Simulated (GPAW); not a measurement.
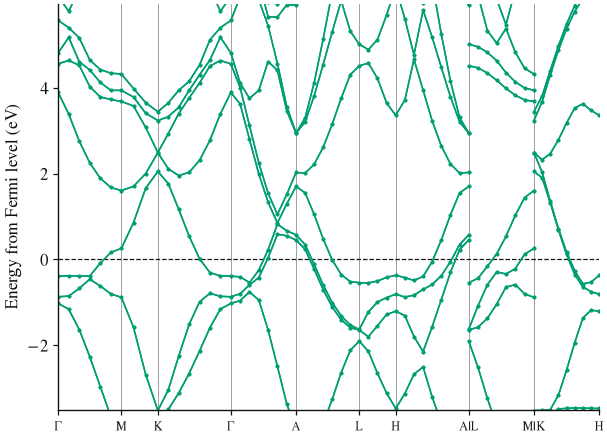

Describe the figure.

Band structure of AlB2-type Be₂Hf, space group P6/mmm, 3 atoms in the cell (a = 3.780 Å, c = 3.170 Å (hexagonal axes)). Method: revTPSS, GPAW PAW data sets (gpaw-data 1.2.1), spin-orbit coupling, no magnetisation, 6×6×6 k mesh, 800 eV cutoff, Fermi-Dirac smearing of 0.05 eV (GPAW 26.7.0). Energies are counted from the Fermi level.

A metal: 6 spinor bands cross the Fermi level along this path (the two partners of a degenerate pair count as two). Bands cross the Fermi level on Γ–M, K–Γ, Γ–A, A–L, H–A, L–M and K–H, and not on M–K and L–H.

Spin-orbit coupling was added after a scalar SCF, so levels and gaps hold it while energy, forces, pressure and moments don't. This program's spin-orbit splittings come out too wide for heavy elements. The PAW data sets were made with another functional. The k mesh is thin for a metal, so its Fermi level is uncertain by some hundredths of an eV. The cell comes from a database of computed structures, and whether it is the stable form of this composition wasn't checked. Bands are joined in order of energy, so crossings between the computed points show as kinks or gaps.

The revTPSS band structure behind this (3 atoms in its input) took 2 min (wall time) on one thread of Arm Neoverse V2. The host was shared with other jobs, which can slow a run.
